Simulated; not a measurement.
# Structure of LaTl₃

LaTl₃ in the cubic space group Pm3̄m, with a = 4.794 Å. This is the relaxed structure, by PBEsol.

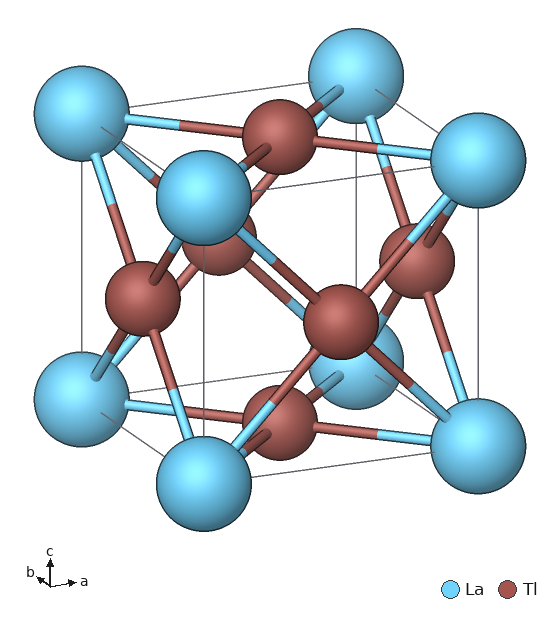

An atom on a face belongs half to this cell, one on an edge a quarter and one at a corner an eighth, since the neighbouring cells share it. That gives:

| element | place | drawn | share of each | atoms |
| --- | --- | --- | --- | --- |
| La | at a corner | 8 | 1/8 | 1 |
| Tl | on a face | 6 | 1/2 | 3 |

So the cell holds 1 La and 3 Tl, which is one formula unit of LaTl₃.

Its volume is 110.20 Å³ and the atoms in it weigh 752.05 u, so the density is 752.05 × 1.6605 / 110.20 = 11.33 g/cm³.

The structure is taken as given: this run doesn't tell whether it is the form that the compound takes at room conditions.

The run (cell relaxation, PBEsol, LaTl3, 4 atoms, k-mesh 8×8×8, cutoff 420 eV) took 9.5 s on 4 threads of Arm Neoverse V2, shared host.
